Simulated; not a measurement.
# Monolayer ZnIn2S4: surface electronic structure, part 2 of 4

Wanted: the bands by layer, the work function or ionisation potential, and valence spectra of monolayer ZnIn2S4. Spin–orbit coupling is left out of the bands unless a step names it.

DFT, LDA, plane-wave PAW, default files, scalar-relativistic (the session's first sound run).

So far. Step 2 (The crystal that the slab is cut from): The DOS rests on a finite mesh, so a small value at the Fermi level is uncertain. At the Fermi level the DOS is 0.88 states/eV a cell, and on the broadened curves S 3p holds 80 % of the total there.

**3. Relaxing the atoms**

System of this step: ZnIn2S4. The cell holds 7 atoms: 4 S, 1 Zn and 2 In. Its edges and angles: a = 3.850 Å, b = 3.850 Å, c = 24.267 Å, α = 90.0°, β = 90.0°, γ = 120.0°. It derives from ZnIn2S4. How the cell was made: sheets cut from a layered crystal; 1 sheet. Regions: L1, 1 atom (1 S); L2, 1 atom (1 Zn); L3, 1 atom (1 S); mid, 1 atom (1 In); rest, 3 atoms (2 S and 1 In). Vacuum lies along c.

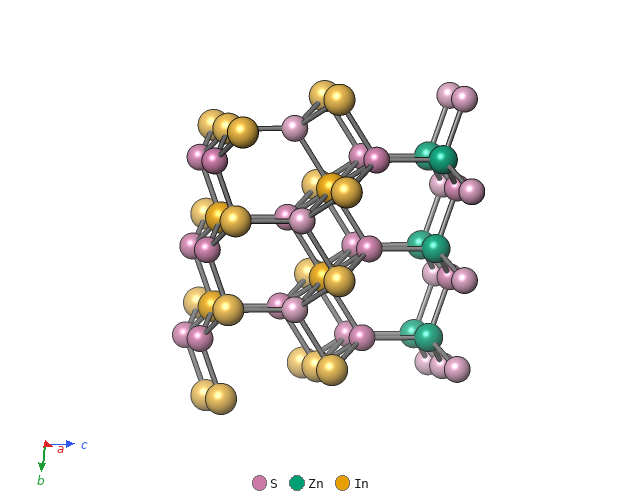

The cell of this step (sulfur pink, zinc teal, indium orange). 1×2×1 cells are drawn. Some periodic images of atoms are drawn too.

The cut or typed positions aren't at rest, and spectra shift with geometry, so the relaxation comes first. A dipole correction cancels the field between unlike faces. A dispersion term is on. Its parameters are those fitted for PBE, a rough choice beside LDA, which binds strongly by itself.

input.yaml reads:

```yaml
crystal:
  lattice:
    - [3.85, 0.0, 0.0]
    - [-1.925, 3.334197805, 0.0]
    - [0.0, 0.0, 24.26734]
  atoms:
    - { symbol: S, position: [0.666666667, 0.333333333, 0.690942641] }
    - { symbol: Zn, position: [0.0, 0.0, 0.658398489] }
    - { symbol: S, position: [0.0, 0.0, 0.556698015] }
    - { symbol: In, position: [0.666666667, 0.333333333, 0.499745749] }
    - { symbol: S, position: [0.333333333, 0.666666667, 0.442793483] }
    - { symbol: In, position: [0.333333333, 0.666666667, 0.341093008] }
    - { symbol: S, position: [0.0, 0.0, 0.309057359] }
kpoints:
  mp_grid: { grid: [6, 6, 1] }
scf:
  occupations: { method: fermi_dirac, width: 0.02 }
  n_extra_bands: 8
hamiltonian:
  xc: lda
  pseudopotentials: { kind: paw }
  dispersion: d3bj
output:
  forces: true
  write_potential: true
  volumetric_format: []
efield:
  axis: 3
  dipole_correction: true
relax:
  f_tol: 0.03
  max_steps: 45
```

Run with:

```
dft run input.yaml --threads 4 --pin off --max-ram 12288MiB --backend cpu --events-out ev --progress --plain --runs-dir out
```

Numbers of over 12 decimals in the logs are rounded to 6 here.

Log:

```text
Warning: the engine holds no damping parameters fitted to this dispersion correction and functional, so the run takes those fitted to pbe (hamiltonian.dispersion, under Limitations)
[...]
Crystal: 7 atoms, lattice volume = 311.512 Å³
Basis set: ecut = 420 eV, 6081 PW (Γ)
Bands: 39, of which v1, the nominal top of the filled ones, is band 31 counted from 1 (30 counted from 0)
Symmetry: 6 space group operations
[...]
k-points: 7 of 36 (time reversal used)
[...]
SCF iter   1: F=—  HF=-17643.679760 eV  |F-HF|=—  |Δ(HF+E_count)|=         —  Δρ=5.91e-3  dr2=8.81e-1  ethr=1.77e-3  p=-0.240 e·Å  D=-1.39e-1 V/Å  ΔV_dip=3.38 eV  dr2_dipole=4.96e-1  V_vac-E_F(+/−)=6.88/3.50 eV  ⟨swp⟩=10.1  Hψ=1556  notcnv=0  defer=1
efield: sawtooth ramp at fractional position 0.9500 (placed from the atoms, in the widest stretch of the axis that holds none; the zero of the levels goes with the place), width 0.1000; the density the first Hamiltonian is built on has a dipole p = -0.240 e·Å; the dipole correction subtracts the counter field D = -1.39e-1 V/Å, which shifts the + side's vacuum level by +3.38 eV against the − side's; the planar-averaged density in the ramp window peaks in size at 4.6e-5 e/Å³
[...]
SCF iter   2: F=—  HF=-17643.654863 eV  |F-HF|=—  |Δ(HF+E_count)|=   2.49e-2  Δρ=6.08e-3  dr2=2.40e0  ethr=1.42e-3  p=-0.279 e·Å  D=-1.62e-1 V/Å  ΔV_dip=3.93 eV  dr2_dipole=1.48e0  V_vac-E_F(+/−)=7.33/3.40 eV  ⟨swp⟩=3.0  Hψ=575  notcnv=0  defer=18  recentre
[...]
SCF iter  11: F=-17643.604999 eV  HF=-17643.605034 eV  |F-HF|=3.53e-5  |Δ(HF+E_count)|=   1.39e-7  Δρ=1.74e-5  dr2=2.20e-5  ethr=3.63e-8  p=-0.267 e·Å  D=-1.55e-1 V/Å  ΔV_dip=3.77 eV  dr2_dipole=1.38e-5  V_vac-E_F(+/−)=7.23/3.46 eV  ⟨swp⟩=11.0  Hψ=2292  notcnv=0
SCF 1 converged in 11 iterations: F = -17643.604999 eV  dr2 = 2.20e-5
[...]
relax step   1: F+E_penalty+E_count = -17643.60499878 eV  Δ(F+E_penalty+E_count) = +0.000e0 eV  max|allowed force component| = 1.968e0 eV/Å  Δτ_max = 0.0000 Å  (11 SCF iters, dr2 threshold 2.25e-5 eV, accepted)
[...]
iter 1 solved again at ethr=4.16e-4 eV; its pass at ethr=3.10e-3 eV (dr2=2.58e-1 eV) is discarded
SCF iter   1: F=—  HF=-17644.205032 eV  |F-HF|=—  |Δ(HF+E_count)|=         —  Δρ=6.51e-3  dr2=2.56e-1  ethr=4.16e-4  p=-0.267 e·Å  D=-1.55e-1 V/Å  ΔV_dip=3.77 eV  dr2_dipole=7.43e-2  V_vac-E_F(+/−)=7.14/3.38 eV  ⟨swp⟩=1.6  Hψ=1349  notcnv=0  defer=6
efield: sawtooth ramp at fractional position 0.9500 (handed on by an earlier solve), width 0.1000; the density the first Hamiltonian is built on has a dipole p = -0.267 e·Å; the dipole correction subtracts the counter field D = -1.55e-1 V/Å, which shifts the + side's vacuum level by +3.77 eV against the − side's; the planar-averaged density in the ramp window peaks in size at 3.6e-6 e/Å³
[...]
SCF iter   2: F=—  HF=-17644.146977 eV  |F-HF|=—  |Δ(HF+E_count)|=   5.81e-2  Δρ=2.12e-3  dr2=4.02e-2  ethr=4.14e-4  p=-0.236 e·Å  D=-1.37e-1 V/Å  ΔV_dip=3.32 eV  dr2_dipole=8.47e-3  V_vac-E_F(+/−)=6.88/3.56 eV  ⟨swp⟩=3.3  Hψ=520  notcnv=0  defer=6
[...]
SCF iter   6: F=-17644.137338 eV  HF=-17644.137363 eV  |F-HF|=2.50e-5  |Δ(HF+E_count)|=   9.14e-5  Δρ=4.26e-5  dr2=2.38e-5  ethr=1.61e-7  p=-0.229 e·Å  D=-1.33e-1 V/Å  ΔV_dip=3.23 eV  dr2_dipole=8.33e-6  V_vac-E_F(+/−)=6.92/3.69 eV  ⟨swp⟩=11.4  Hψ=2881  notcnv=0
SCF 2 converged in 6 iterations: F = -17644.137338 eV  dr2 = 2.38e-5
relax step   2: F+E_penalty+E_count = -17644.13733790 eV  Δ(F+E_penalty+E_count) = -5.323e-1 eV  max|allowed force component| = 7.761e-1 eV/Å  Δτ_max = 0.1969 Å  (6 SCF iters, dr2 threshold 1.00e-4 eV, accepted)
SCF iter   1: F=—  HF=-17644.269841 eV  |F-HF|=—  |Δ(HF+E_count)|=         —  Δρ=3.30e-3  dr2=1.38e-1  ethr=1.57e-3  p=-0.229 e·Å  D=-1.33e-1 V/Å  ΔV_dip=3.23 eV  dr2_dipole=9.22e-2  V_vac-E_F(+/−)=7.05/3.82 eV  ⟨swp⟩=4.1  Hψ=708  notcnv=0  defer=16
[...]
SCF iter   7: F=-17644.240213 eV  HF=-17644.240209 eV  |F-HF|=4.56e-6  |Δ(HF+E_count)|=   1.84e-5  Δρ=4.11e-5  dr2=6.03e-6  ethr=6.07e-8  p=-0.173 e·Å  D=-1.01e-1 V/Å  ΔV_dip=2.44 eV  dr2_dipole=2.10e-7  V_vac-E_F(+/−)=6.83/4.39 eV  ⟨swp⟩=11.1  Hψ=2823  notcnv=0
SCF 3 converged in 7 iterations: F = -17644.240213 eV  dr2 = 6.03e-6
relax step   3: F+E_penalty+E_count = -17644.24021347 eV  Δ(F+E_penalty+E_count) = -1.029e-1 eV  max|allowed force component| = 4.821e-1 eV/Å  Δτ_max = 0.1493 Å  (7 SCF iters, dr2 threshold 3.76e-5 eV, accepted)
[...]
relax step   4: F+E_penalty+E_count = -17644.26537604 eV  Δ(F+E_penalty+E_count) = -2.516e-2 eV  max|allowed force component| = 3.584e-2 eV/Å  Δτ_max = 0.0695 Å  (6 SCF iters, dr2 threshold 3.62e-5 eV, accepted)
[...]
relax step   5: F+E_penalty+E_count = -17644.26539029 eV  Δ(F+E_penalty+E_count) = -1.425e-5 eV  max|allowed force component| = 3.508e-2 eV/Å  Δτ_max = 0.0000 Å  (5 SCF iters, accepted)
SCF iter   1: F=—  HF=-17644.266299 eV  |F-HF|=—  |Δ(HF+E_count)|=         —  Δρ=6.35e-4  dr2=1.09e-3  ethr=7.16e-5  p=-0.175 e·Å  D=-1.01e-1 V/Å  ΔV_dip=2.46 eV  dr2_dipole=1.60e-6  V_vac-E_F(+/−)=6.79/4.33 eV  ⟨swp⟩=3.9  Hψ=640  notcnv=0  defer=22
[...]
SCF iter   7: F=-17644.265930 eV  HF=-17644.265930 eV  |F-HF|=4.88e-8  |Δ(HF+E_count)|=   1.78e-7  Δρ=2.59e-6  dr2=7.60e-8  ethr=1.61e-10  p=-0.173 e·Å  D=-1.01e-1 V/Å  ΔV_dip=2.44 eV  dr2_dipole=1.08e-8  V_vac-E_F(+/−)=6.78/4.33 eV  ⟨swp⟩=10.7  Hψ=2158  notcnv=0
SCF 6 converged in 7 iterations: F = -17644.265930 eV  dr2 = 7.60e-8
relax step   6: F+E_penalty+E_count = -17644.26592983 eV  Δ(F+E_penalty+E_count) = -5.395e-4 eV  max|allowed force component| = 2.534e-2 eV/Å  Δτ_max = 0.0262 Å  (7 SCF iters, accepted)
NSCF: frozen V_eff on 7 k-points
the band table was solved once a step of the walk had ended and its energy, with any forces and stress, was formed, with the checks that follow a solve (1659 applications of the Hamiltonian). They found nothing against the state; the energy, forces and stress were not computed again (output.eigenvalues in the input reference)
WARN: The output density's exchange-correlation potential varies sharply where the density is thin. Do not read a vacuum level from v_tot or v_xc, or from such a field of the output density. On a cell that repeats whose density bears no net charge and no dipole along the vacuum's axis use v_es (v_loc + v_h of the components); under efield.dipole_correction with no amplitude use v_es + v_field, which holds any externa [...]
SCF converged after 7 iterations
Free energy (F): -17644.265930 eV
[...]
Internal energy: -17644.264386 eV  (E = F + TS)
E sigma→0 (E₀):  -17644.265158 eV
Entropy (-TS):   -0.001544 eV (-0.221 meV/atom)
Fermi energy:    0.744705 eV
Dipole field:    D = -0.100543 V/Å  (p = -0.173088 e·Å, saw-weighted, corrected)
Work function:   Φ+ = 6.7745 eV   Φ− = 4.3346 eV
Levels:          The Fermi level and band energies are counted from a zero that moves with the ramp; work functions are not
[...]
--- Forces (eV/Å), atoms counted from 1 ---
  atom   1  S      0.00000000    -0.00000000     0.00274129
  atom   2  Zn     0.00000000     0.00000000     0.00656394
  atom   3  S      0.00000000     0.00000000    -0.00424214
  atom   4  In     0.00000000    -0.00000000     0.02536607
  atom   5  S     -0.00000000    -0.00000000    -0.02401868
  atom   6  In     0.00000000     0.00000000    -0.00663264
  atom   7  S     -0.00000000    -0.00000000     0.00042202
  max |Σ_I F_I| component: 2.00e-4 eV/Å
--- Band table (eV; the first three rows and the last of 7) ---
  k-point 0: bands = [... 27 lower, -1.0922, -0.3544, 0.5831, 0.7447, 0.7447, 2.0625, 2.9251, 3.8982, ... 4 higher]
  k-point 1: bands = [... 27 lower, -0.9896, -0.6013, 0.1588, 0.3348, 1.3724, 2.5557, 3.4272, 4.0255, ... 4 higher]
  k-point 2: bands = [... 27 lower, -1.5978, -1.0922, -0.3346, 0.3444, 1.4996, 1.9961, 2.7524, 4.4843, ... 4 higher]
  k-point 6: bands = [... 27 lower, -2.6733, -1.9235, -1.1464, 0.4378, 2.1736, 2.4392, 3.7451, 4.4313, ... 4 higher]
--- Relaxed structure (6 steps of the walk, 6 accepted, 0 SCFs on fresh bases) ---
  F+E_penalty+E_count = -17644.26592983 eV   max|allowed force component| = 2.534e-2 eV/Å
  atoms:
    - { symbol: S, position: [0.666667, 0.333333, 0.675817] }
    - { symbol: Zn, position: [2.4283059094228485e-18, 0, 0.661404] }
    - { symbol: S, position: [5.423571071725334e-19, 0, 0.557369] }
    - { symbol: In, position: [0.666667, 0.333333, 0.508328] }
    - { symbol: S, position: [0.333333, 0.666667, 0.445704] }
    - { symbol: In, position: [0.333333, 0.666667, 0.347747] }
    - { symbol: S, position: [-5.411555126865339e-18, 0, 0.302360] }
```

It took 12 s on 4 threads of Intel Xeon Platinum 8488C (Sapphire Rapids), shared host; peak memory 0.7 GiB; 43 s of CPU time.

Step by step:

```
step  energy less that of the first step (eV)  largest force component (eV/Å)
   1                                   0.0000                          1.9678
   2                                  -0.5323                          0.7761
   3                                  -0.6352                          0.4821
   4                                  -0.6604                          0.0358
   5                                  -0.6604                          0.0351
   6                                  -0.6609                          0.0253
```

Forces are held to the 6 operations that the run works with; a distortion that breaks them can't arise in this run.

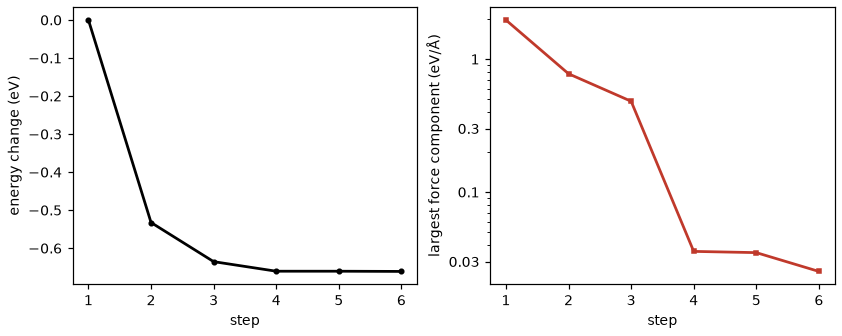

Energy and largest force along the relaxation.

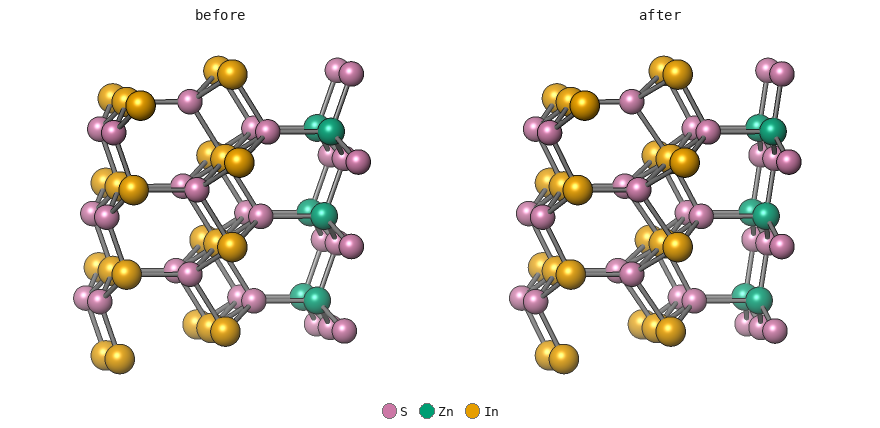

Before and after, at one scale.

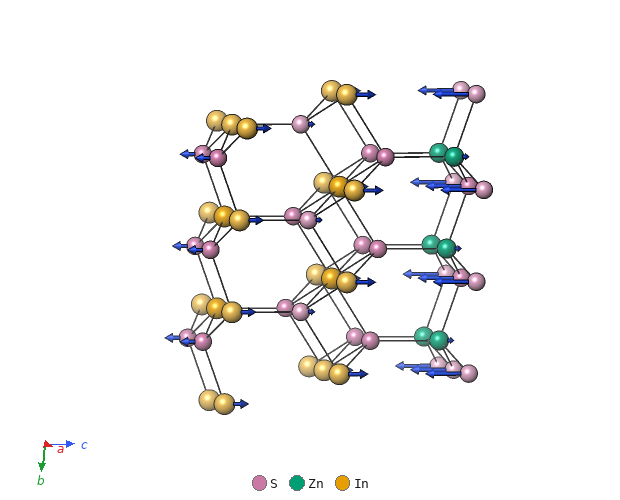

Displacements in the relaxation, exaggerated; the longest in the cell stands for 0.37 Å. 1×2×1 cells are drawn. Some periodic images of atoms are drawn too.

The atoms that moved most (Å):

```
atom     dx     dy      dz  length
  S1  0.000  0.000  -0.367   0.367
 In4  0.000  0.000   0.208   0.208
  S7  0.000  0.000  -0.163   0.163
 In6  0.000  0.000   0.161   0.161
 Zn2  0.000  0.000   0.073   0.073
  S5  0.000  0.000   0.071   0.071
  S3  0.000  0.000   0.016   0.016
```

This step gave:

```
free energy               : -17644.2659 eV
energy at zero smearing   : -17644.2652 eV
smearing term TS          : 0.001544 eV
Fermi energy              : 0.7447 eV
symmetry operations       : 6
work function, upper face : 6.776 eV
work function, lower face : 4.333 eV
```

The relaxation ends 94 meV an atom lower, with a largest force component of 0.025 eV/Å.

**4. Layer-resolved bands, DOS and potential**

The main run: bands along the zone's path, the projected DOS and the planar potential.

input.yaml reads:

```yaml
crystal:
  lattice:
    - [3.8500000002, 0.0, 0.0]
    - [-1.9250000001, 3.3341978048, 0.0]
    - [0.0, 0.0, 24.26734]
  atoms:
    - { symbol: S, position: [0.6666666667, 0.3333333333, 0.6758168083] }
    - { symbol: Zn, position: [0.0, 0.0, 0.6614036127] }
    - { symbol: S, position: [0.0, 0.0, 0.5573692032] }
    - { symbol: In, position: [0.6666666667, 0.3333333333, 0.5083275276] }
    - { symbol: S, position: [0.3333333333, 0.6666666667, 0.4457043602] }
    - { symbol: In, position: [0.3333333333, 0.6666666667, 0.3477468844] }
    - { symbol: S, position: [0.0, 0.0, 0.3023603475] }
kpoints:
  mp_grid: { grid: [12, 12, 1] }
scf:
  occupations: { method: fermi_dirac, width: 0.02 }
  n_extra_bands: 10
hamiltonian:
  xc: lda
  pseudopotentials: { kind: paw }
output:
  forces: true
  write_potential: true
  volumetric_format: []
  efg: { contact_densities: true }
  dos:
    projected: true
    de: 0.05
    e_range: [-30, 12]
    method: { smearing: { sigma: 0.12, scheme: gaussian } }
  eigenstates:
    kpoints:
      - [0.33333333, 0.33333333, 0.0]
      - [0.31666667, 0.31666667, 0.0]
      - [0.3, 0.3, 0.0]
      - [0.28333333, 0.28333333, 0.0]
      - [0.26666667, 0.26666667, 0.0]
      - [0.25, 0.25, 0.0]
      # [... 40 more points ...]
      - [0.36666667, 0.26666667, 0.0]
      - [0.35, 0.3, 0.0]
    e_range: [-8.0, 6.0]
    unfold:
      supercell_matrix: [[1, 0, 0], [0, 1, 0], [0, 0, 1]]
      layers:
        axis: 3
        edges: [0.13753, 0.397216, 0.422657, 0.55552, 0.609386, 0.840647]
efield:
  axis: 3
  dipole_correction: true
```

Log:

```text
[...]
Crystal: 7 atoms, lattice volume = 311.512 Å³
Basis set: ecut = 420 eV, 6081 PW (Γ)
Bands: 41, of which v1, the nominal top of the filled ones, is band 31 counted from 1 (30 counted from 0)
Symmetry: 6 space group operations
[...]
k-points: 19 of 144 (time reversal used)
[...]
SCF iter   1: F=—  HF=-17642.494174 eV  |F-HF|=—  |Δ(HF+E_count)|=         —  Δρ=5.72e-3  dr2=4.08e-1  ethr=1.77e-3  p=-0.130 e·Å  D=-7.53e-2 V/Å  ΔV_dip=1.83 eV  dr2_dipole=2.02e-1  V_vac-E_F(+/−)=6.52/4.69 eV  ⟨swp⟩=10.3  Hψ=4545  notcnv=0  defer=3
[...]
SCF iter  15: F=-17642.419444 eV  HF=-17642.419444 eV  |F-HF|=8.67e-9  |Δ(HF+E_count)|=   8.69e-9  Δρ=1.00e-6  dr2=6.60e-9  ethr=1.61e-10  p=-0.185 e·Å  D=-1.07e-1 V/Å  ΔV_dip=2.61 eV  dr2_dipole=3.13e-9  V_vac-E_F(+/−)=6.79/4.19 eV  ⟨swp⟩=20.9  Hψ=6857  notcnv=0
SCF 1 converged in 15 iterations: F = -17642.419444 eV  dr2 = 6.60e-9
[...]
efield: sawtooth ramp at fractional position 0.9391 (kept from the solve that this one continues, or follows in the run), width 0.1000; the density the first Hamiltonian is built on has a dipole p = -0.185 e·Å; the dipole correction subtracts the counter field D = -1.07e-1 V/Å, which shifts the + side's vacuum level by +2.61 eV against the − side's; the planar-averaged density in the ramp window peaks in size at 4.0e-6 e/Å³
[...]
SCF converged after 15 iterations
Free energy (F): -17642.419444 eV
[...]
Internal energy: -17642.418347 eV  (E = F + TS)
E sigma→0 (E₀):  -17642.418895 eV
Entropy (-TS):   -0.001097 eV (-0.157 meV/atom)
Fermi energy:    0.835828 eV
Dipole field:    D = -0.107516 V/Å  (p = -0.185091 e·Å, saw-weighted, corrected)
Work function:   Φ+ = 6.7940 eV   Φ− = 4.1849 eV
[...]
--- Forces (eV/Å), atoms counted from 1 ---
  atom   1  S      0.00000000    -0.00000000     0.05310595
  atom   2  Zn     0.00000000     0.00000000     0.12987814
  atom   3  S      0.00000000     0.00000000    -0.00464164
  atom   4  In     0.00000000    -0.00000000     0.05841753
  atom   5  S      0.00000000    -0.00000000    -0.07548319
  atom   6  In     0.00000000     0.00000000    -0.02845314
  atom   7  S      0.00000000    -0.00000000    -0.13258383
  max |Σ_I F_I| component: 2.40e-4 eV/Å
[...]
atom   1  S  V_zz =   -10.115904   η = 0.0000   by run symmetry: allowed
            electrostatic potential = -1628.440973 V   contact ρ = 19601.737076 e/Å³
  atom   2  Zn V_zz =    +8.987516   η = 0.0000   by run symmetry: allowed
            electrostatic potential = -3936.343072 V   contact ρ = 165745.329992 e/Å³
  atom   3  S  V_zz =    -3.493165   η = 0.0000   by run symmetry: allowed
            electrostatic potential = -1626.827384 V   contact ρ = 19607.000818 e/Å³
  atom   4  In V_zz =    +7.304786   η = 0.0000   by run symmetry: allowed
            electrostatic potential = -7928.176335 V   contact ρ = 1128432.430126 e/Å³
  atom   5  S  V_zz =   +10.733787   η = 0.0000   by run symmetry: allowed
            electrostatic potential = -1626.458225 V   contact ρ = 19606.421595 e/Å³
  atom   6  In V_zz =    -8.933384   η = 0.0000   by run symmetry: allowed
            electrostatic potential = -7927.301612 V   contact ρ = 1128450.817909 e/Å³
  atom   7  S  V_zz =    -6.589333   η = 0.0000   by run symmetry: allowed
            electrostatic potential = -1625.601211 V   contact ρ = 19606.669682 e/Å³
--- Band table (eV; the first three rows and the last of 19) ---
  k-point 0: bands = [... 27 lower, -1.0680, -0.3034, 0.5730, 0.8785, 0.8785, 2.0865, 2.9557, 4.0014, ... 6 higher]
  k-point 1: bands = [... 27 lower, -1.0071, -0.0425, 0.3836, 0.7618, 0.8697, 2.3435, 3.2986, 4.0149, ... 6 higher]
  k-point 2: bands = [... 27 lower, -0.9696, -0.4751, 0.2408, 0.4666, 1.3431, 2.5715, 3.4032, 4.0429, ... 6 higher]
  k-point 18: bands = [... 27 lower, -2.6082, -1.8454, -1.0989, 0.5472, 2.1712, 2.4137, 3.7380, 4.4257, ... 6 higher]
```

Elapsed: 22 s, on 4 threads; peak memory 0.99 GiB; 84 s of CPU time.

Numbers from this step:

* free energy: -17642.4194 eV
* energy at zero smearing: -17642.4189 eV
* smearing term TS: 0.001097 eV
* Fermi energy: 0.8358 eV
* share of occupied states in no projected shell: 0.0056 of the occupied states in the window
* DOS at the Fermi level: 0.7236 states/eV/cell
* work function, upper face: 6.793 eV
* work function, lower face: 4.186 eV

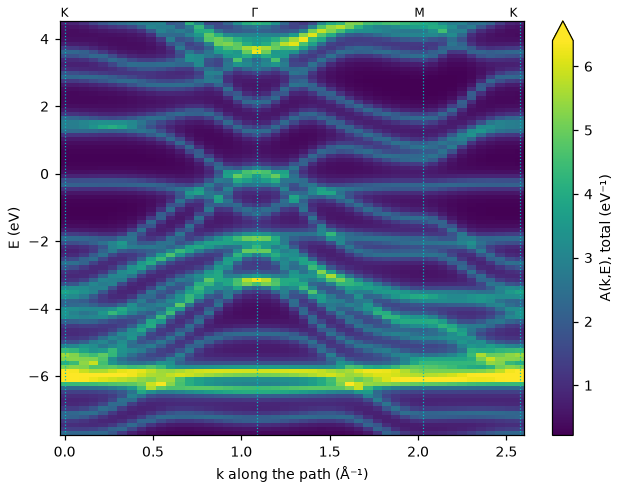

A(k,E), total over k along the path and E. Zero: Fermi level.

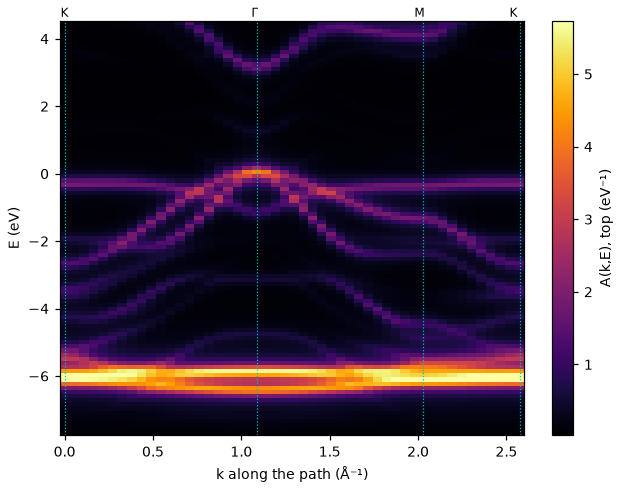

A(k,E), top over k along the path and E. Zero: Fermi level.

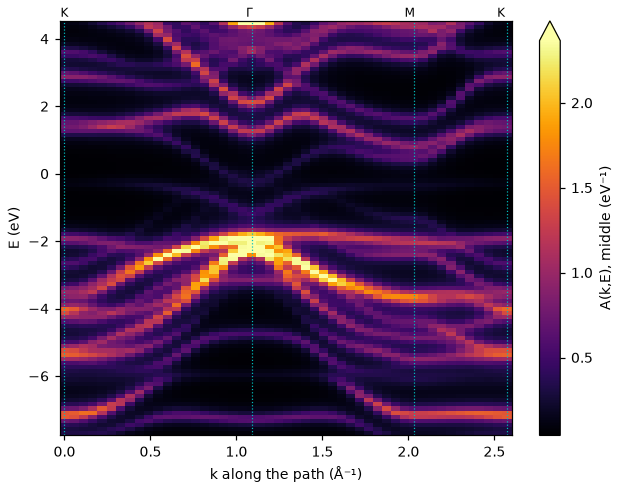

A(k,E), middle over k along the path and E. Zero: Fermi level.

(Continued in part 3 of 4.)

[Logs are printed without paths, hosts, clocks, repeated set-up lines and the standing remarks that a program may print on its own settings, such as how far it seeks lower states.]

[Hosts, paths, dates, database ids (printed as entryN), source tags and the programs' standing remarks are cut or masked in the printed files.]

[Maps of the electrostatic potential energy from the program leave out the sawtooth potential of an applied field or a dipole correction, so their vacuum need not be flat; work functions include it.]
